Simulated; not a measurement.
Run report: GaN, single-point calculation

The run: single-point calculation of GaN (P1, 8 atoms in the cell). Method and program: DFT, PBE, plane waves, PAW, no spin polarisation.

The structure derives from a Materials Project entry. Some settings of this run were made unusual or wrong on purpose. Figures and captions count atoms from 1; the log counts them from 0 in places.

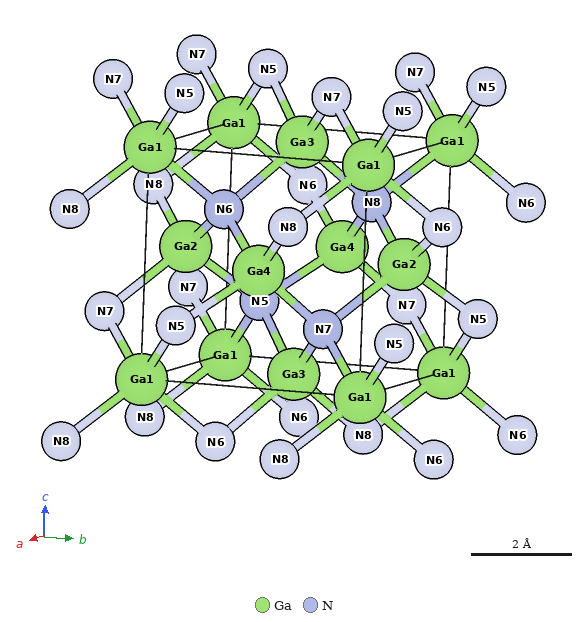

**Figure 1.** The input geometry (ball-and-stick view of the cell of the calculation, set on other vectors, seen slightly off an axis; neighbours outside the cell are drawn fainter; atoms are numbered from 1 in the order of the input).

**Input file**
```yaml
crystal:
  lattice:
    - [4.3320188542, 0.215098972, 0.1756835027]
    - [-0.215098972, -4.6820697395, 0.0788450204]
    - [-0.1756835027, 0.0788450204, -4.6378029002]
  atoms:
    - { symbol: Ga, position: [0.0134537562, 0.0047069497, 0.0008760214] }
    - { symbol: Ga, position: [0.5158055344, 0.4860399921, 0.0114044992] }
    - { symbol: Ga, position: [0.4985932409, -0.0059852847, 0.4907374636] }
    - { symbol: Ga, position: [0.018610752, 0.4995465943, 0.4870386312] }
    - { symbol: "N", position: [0.7414900891, 0.7243441996, 0.7513662333] }
    - { symbol: "N", position: [0.2423991444, 0.2760097648, 0.7405464424] }
    - { symbol: "N", position: [0.2436110288, 0.7559274136, 0.2686986941] }
    - { symbol: "N", position: [0.7260364542, 0.2594103706, 0.2493320148] }
basis:
  ecutwfc: "80 eV"
kpoints:
  mp_grid: { grid: [6, 6, 6] }
hamiltonian:
  xc: pbe
scf:
  occupations: { method: gaussian, width: 0.05 }
  max_iter: 60
output:
  forces: true
  eigenvalues: true
  stress: true
```

Launched with:
```bash
dft run input.yaml --threads 1 --pin off --max-ram 2560MiB --backend cpu --events-out ev --progress --plain --runs-dir out
```

**What the program printed**
```
Warning: basis.ecutwfc = 80 eV is below the records' recommended 420 eV, and the density's cutoff is lower with it unless basis.ecutrho_ratio is high enough to keep the records' density cutoff: compare with a run at a higher cutoff
Engine: dft, x86_64-unknown-linux-gnu
Pseudopotentials: kind: paw
Pseudopotential: Ga, paw, valence charge 13, recommended cutoff 420 eV (normal), Ga.paw
Pseudopotential: N, paw, valence charge 5, recommended cutoff 420 eV (normal), N.paw
Functional definition: PBE
  parameter kappa = 0.804
  parameter beta = 0.06672455060314922
  exchange = pbe_x(kappa = kappa, mu = beta*pi^2/3)
  correlation = pbe_c(beta = beta)
Crystal: 8 atoms, lattice volume = 93.676 Å³
Basis set: ecut = 80 eV, 159 PW (Γ), exchange–correlation on 30×30×30 points (8 copies of the dense FFT grid, shifted against one another)
Bands: 44, of which v1, the nominal top of the filled ones, is band 36 counted from 1 (35 counted from 0)
Symmetry: 1 space group operations
Space group: P1 (ITA 1), of the structure as read, at distance tolerance 4.5e-5 Å
k-points: 112 of 216 (time reversal used)
Non-local potential: Ga, projectors of the file, l = 0: 2, l = 1: 2, l = 2: 3, l = 3: 1
Non-local potential: N, projectors of the file, l = 0: 2, l = 1: 2, l = 2: 1
PAW form: soft (Blöchl's): semilocal exchange-correlation on the pseudo side does not see the compensation charge
PAW one-centre angular grid: Ga, 590 points (default); XC on 64 Gauss nodes
PAW one-centre angular grid: N, 110 points (default); XC on 64 Gauss nodes
Initial density: superposition of atomic densities (neutral atoms: chi_scale 0, normalization atom), corrected by the library's trained network
Initial wavefunctions: pseudopotential atomic-orbital guess
Functional: x = pbe(κ = 0.804, μ = 0.2195149727645171), c = pbe(β = 0.06672455060314922)
SCF iter   1: F=—  HF=-16001.213695 eV  |F-HF|=—  |Δ(HF+E_count)|=         —  Δρ=1.46e0  dr2=1.05e3  ethr=1.77e-3  ⟨swp⟩=1.0  Hψ=17054  notcnv=0
preconditioner: auto → LDOS  [metal: Δε(μ)=0.009 eV  Ē_g=11.808 eV  σ=0.050 eV  W_gap=0.10  n_scr=26 (ndim 8)  ℏωp=32.6 eV  f_vac=0.255  D(μ)=3.40/eV (n_scr^D=24)  β→1.0]
SCF iter   2: F=—  HF=-15349.517573 eV  |F-HF|=—  |Δ(HF+E_count)|=    6.52e2  Δρ=4.19e-1  dr2=1.61e2  ethr=1.77e-3  ⟨swp⟩=6.4  Hψ=26171  notcnv=0  defer=356
preconditioner: auto → Resta (q_TF=auto, 2.611 Å⁻¹)  ε∞=2.6  [insulator: Δε(μ)=0.068 eV  Ē_g=19.760 eV  σ=0.050 eV  W_gap=0.66  n_scr=26 (ndim 8)  ℏωp=25.4 eV  f_vac=0.141  D(μ)=0.68/eV (n_scr^D=0)  ε∞_Penn≈2.6  vacuum switching on, ρ_ref=2.8e-2 e/Å³  β→0.5]
SCF iter   3: F=—  HF=-15279.624172 eV  |F-HF|=—  |Δ(HF+E_count)|=    6.99e1  Δρ=9.32e-2  dr2=1.79e1  ethr=1.77e-3  ⟨swp⟩=6.7  Hψ=14126  notcnv=0  defer=348
SCF iter   4: F=—  HF=-15276.955496 eV  |F-HF|=—  |Δ(HF+E_count)|=    2.67e0  Δρ=4.79e-2  dr2=5.52e0  ethr=1.77e-3  ⟨swp⟩=5.8  Hψ=12566  notcnv=0  defer=317
SCF iter   5: F=—  HF=-15275.907294 eV  |F-HF|=—  |Δ(HF+E_count)|=    1.05e0  Δρ=1.66e-2  dr2=6.16e-1  ethr=1.77e-3  ⟨swp⟩=3.2  Hψ=7993  notcnv=0  defer=328
SCF iter   6: F=—  HF=-15275.791408 eV  |F-HF|=—  |Δ(HF+E_count)|=   1.16e-1  Δρ=4.50e-3  dr2=4.37e-2  ethr=8.55e-4  ⟨swp⟩=3.1  Hψ=6406  notcnv=0  defer=328
SCF iter   7: F=—  HF=-15275.782805 eV  |F-HF|=—  |Δ(HF+E_count)|=   8.60e-3  Δρ=1.10e-3  dr2=1.39e-3  ethr=6.07e-5  ⟨swp⟩=2.4  Hψ=6606  notcnv=0  defer=325
SCF iter   8: F=—  HF=-15275.782775 eV  |F-HF|=—  |Δ(HF+E_count)|=   2.99e-5  Δρ=3.69e-4  dr2=2.13e-4  ethr=1.94e-6  ⟨swp⟩=2.2  Hψ=6100  notcnv=0  defer=324
SCF iter   9: F=—  HF=-15275.782768 eV  |F-HF|=—  |Δ(HF+E_count)|=   6.15e-6  Δρ=1.67e-4  dr2=3.95e-5  ethr=2.96e-7  ⟨swp⟩=2.0  Hψ=5586  notcnv=0  defer=324
SCF iter  10: F=—  HF=-15275.773021 eV  |F-HF|=—  |Δ(HF+E_count)|=   9.75e-3  Δρ=8.28e-5  dr2=5.84e-6  ethr=5.49e-8  ⟨swp⟩=2.8  Hψ=9106  notcnv=0  defer=324
SCF iter  11: F=—  HF=-15275.773021 eV  |F-HF|=—  |Δ(HF+E_count)|=   9.42e-8  Δρ=3.18e-5  dr2=7.28e-7  ethr=8.11e-9  ⟨swp⟩=2.1  Hψ=5158  notcnv=0  defer=324
SCF iter  12: F=-15275.773021 eV  HF=-15275.773021 eV  |F-HF|=9.67e-9  |Δ(HF+E_count)|=   1.77e-7  Δρ=4.76e-6  dr2=2.75e-8  ethr=1.39e-10  ⟨swp⟩=11.7  Hψ=23443  notcnv=0
SCF 1 converged in 12 iterations: F = -15275.773021 eV  dr2 = 2.75e-8
  greatest PAW one-centre occupation: 1.103 electrons in one spin orbital (limit 2), on the Ga atom at site 3 (counted from 0), in its partial waves of l = 2
```

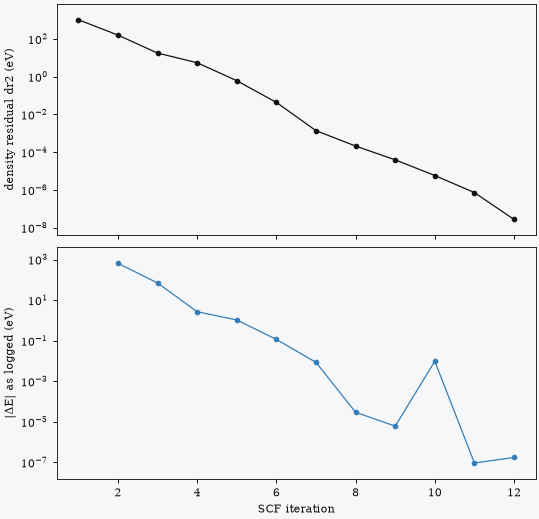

**Figure 2.** Convergence of the self-consistent field: density residual dr2 and size of the energy change against the SCF iteration. The residual falls at every step.

```
SCF converged after 12 iterations
Free energy (F): -15275.773021 eV
Harris-Foulkes:  -15275.773021 eV  (|F-HF|=9.67e-9)
Internal energy: -15275.770583 eV  (E = F + TS)
E sigma→0 (E₀):  -15275.771802 eV
Entropy (-TS):   -0.002438 eV (-0.305 meV/atom)
Fermi energy:    8.484290 eV
--- Per-component energies (eV) ---
  E_band       = -745.672896
  E_kinetic    = 1693.332707
  E_local      = -5090.410725  (includes V_loc(G=0)·N_el)
  E_nonlocal   = 1339.595674
  E_hartree    = 1687.196602
  E_xc         = -787.433602
  E_vxc        = -877.927619  (∫ρ·V_xc dr)
  E_paw        = -7815.382400  (= ΣΔE_a)
  E_vpaw       = -1149.939444  (= ΣTr[D̂ρ^β])
  E_aug_tail   = -34.718184  (compensation charges beyond the density's cutoff)
  E_ewald      = -6267.950655
  E_smearing   = -0.002438  (= −TS)
  E_closure    = 0.000000  (closes the sum)
  Σ components = -15275.773021   (vs F -15275.773021, Δ=0.00e0)
--- Forces (eV/Å), atoms counted from 1 ---
  atom   1  Ga    -8.16416855    -0.11671524     1.02982643
  atom   2  Ga     0.90394887     6.05405932    -2.23400224
  atom   3  Ga     2.74971900    -6.39382955     6.15643264
  atom   4  Ga     6.28638910     8.86528586     5.95252271
  atom   5  N      0.82347212    -2.23395524    -4.99499276
  atom   6  N     -0.37074868    -3.36879302    -1.87785724
  atom   7  N     -1.44232106    -0.40206682    -2.50548766
  atom   8  N     -0.79217782    -2.40716829    -1.53618302
  max |Σ_I F_I| component: 9.74e-3 eV/Å
--- Stress (GPa, compression-positive) ---
     -233.153561      56.940372      25.888467
       56.940373    -257.400396     -22.405252
       25.888466     -22.405250    -274.232654
  P = ⅓ Tr σ = -254.9289 GPa (-2549.289 kbar)
--- Band table (eV; the first three rows and the last of 112) ---
  k-point 0: bands = ["-34.6643", "-30.7833", "-30.3185", "-30.2077", "-28.8531", "-26.5345", "-22.8453", "-22.7447", "-21.7274", "-20.5799", "-18.9685", "-18.1022", "-15.9570", "-15.4904", "-14.3196", "-12.7905", "-12.3026", "-12.0751", "-10.5643", "-10.0419", "-9.3916", "-8.2485", "-6.1257", "-6.0229", "-4.8320", "-4.5497", "-4.2252", "0.3236", "3.7267", "4.3543", "4.6326", "4.7141", "4.9296", "5.1214", "7.7273", "8.4026", "8.6591", "9.2978", "9.4003", "10.1659", "10.9116", "12.3053", "13.3128", "13.9288"]
  k-point 1: bands = ["-30.3231", "-30.1724", "-27.0493", "-26.6409", "-26.0395", "-22.9416", "-22.1409", "-21.6425", "-18.9003", "-17.5487", "-15.7467", "-14.7012", "-14.2042", "-13.9535", "-12.7356", "-12.4448", "-11.9429", "-11.1491", "-10.3957", "-9.6464", "-8.3162", "-7.3654", "-6.1978", "-5.7513", "-4.8185", "-4.4202", "-4.1228", "0.0696", "3.5092", "4.3872", "4.6603", "4.9759", "5.3542", "5.6589", "8.2904", "8.9041", "9.3936", "9.7482", "10.0077", "10.1825", "12.4090", "13.0469", "14.1062", "14.4476"]
  k-point 2: bands = ["-28.6108", "-26.7387", "-26.2956", "-25.5780", "-25.0331", "-24.0463", "-23.2289", "-22.3414", "-21.5044", "-21.0242", "-16.1188", "-15.6504", "-14.3794", "-14.1452", "-13.4567", "-12.6543", "-12.5362", "-11.9789", "-11.7791", "-10.6158", "-9.6213", "-8.7323", "-5.6319", "-5.2605", "-4.7316", "-4.4981", "-3.7367", "-1.5058", "3.5376", "4.2328", "4.7829", "4.9836", "5.4752", "6.3267", "6.6846", "8.2183", "9.3183", "9.6129", "10.3349", "10.7190", "12.9788", "13.5830", "14.6181", "14.8649"]
  k-point 111: bands = ["-29.0455", "-28.1477", "-26.4781", "-25.2113", "-24.3770", "-23.6750", "-22.1829", "-21.6083", "-17.4496", "-16.9379", "-15.9476", "-14.7995", "-13.1059", "-12.8768", "-12.5572", "-12.3141", "-12.0178", "-11.4713", "-11.0836", "-10.4324", "-10.1213", "-6.7272", "-5.7150", "-4.9558", "-4.7220", "-3.8898", "-3.7677", "-2.9000", "4.1446", "5.4370", "5.8294", "6.3685", "6.5337", "6.8378", "6.9901", "7.1419", "7.2027", "7.3390", "7.6945", "8.3297", "14.2953", "14.5180", "15.2674", "15.8119"]
```

**Outcome**

- outcome: converged
- space group (tolerance 0.01 Å): P1 (1)
- electrons treated: 72
- free energy: −15275.7730 eV
- Fermi energy: 8.484 eV
- gap on the k-point mesh: none (metallic)
- pressure: −254.93 GPa
- largest force (length of the vector): 12.391 eV/Å
- hardware: 1 thread of Intel Xeon (Granite Rapids), 32 GiB of memory available, shared host
- wall time: 6.1 s
- peak memory: 0.41 GiB

**Diagnosis**

A setting was made wrong on purpose: a cutoff far too low (`basis.ecutwfc`). The plane-wave basis is far from complete, so energies, forces and above all the stress are wrong. The run converged all the same; its numbers are those of the faulty input and shouldn't be used. The program warns: the cutoff is below the recommended one.
